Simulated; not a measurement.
# Charge states of As_O in TiO₂

As on an O site (As_O) in TiO₂ (Pbcn), in a supercell of 48 atoms. The total energies were computed with LDA, at geometries from r²SCAN. Formation energies are given with chemical potentials of the pure elements. For O that is the O-rich limit. Other conditions shift all charge states alike, by an amount that depends on the compounds of As too. Each straight piece belongs to one charge state, whose charge is the slope; dots mark the transition levels.

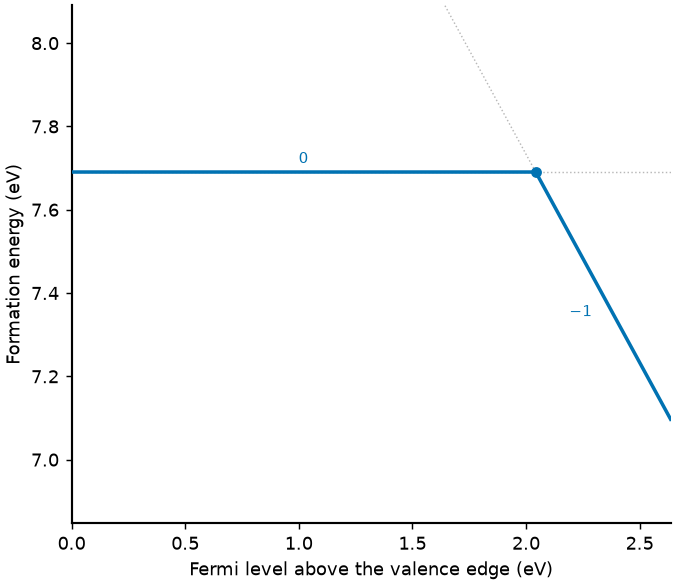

As the Fermi level rises through the gap, the lowest state goes 0 → −1. The transition level is ε(0/−1) = 2.04 eV above the valence edge.

Charge states from 0 to −1 were run. Charged states carry corrections for the periodic images and the potential's zero, of up to 0.51 eV. The gap of 2.64 eV is that of LDA, which is as a rule too small; with a hybrid functional levels can move by several tenths of an eV too. As is taken from the pure element. If one of its compounds is more stable under these conditions, the defect costs more, by the same amount in every charge state. Whether TiO₂ takes this structure at room conditions isn't tested here.

Measured cost of this study's runs, whether or not they are used above (48 atoms), all on 4 threads of Arm Neoverse V2, shared host:

| run | level | formula | charge | k-mesh | cutoff | wall time |
| --- | --- | --- | --- | --- | --- | --- |
| SCF | LDA | Ti16AsO31 | -1 | 1×1×1 | 420 eV | 5.3 s |
| SCF and fields at the nuclei | LDA, spin-polarised | Ti16AsO31 | 0 | 1×1×1 | 420 eV | 19 s |
| SCF | LDA | TiO2 | 0 | 1×1×1 | 420 eV | 4.3 s |
| place-levels (post-processing) | LDA | Ti16AsO31 | 0 | – | – | 0.2 s |

Each time is that of one step. Some steps read the files of earlier runs, which need not all be listed here.
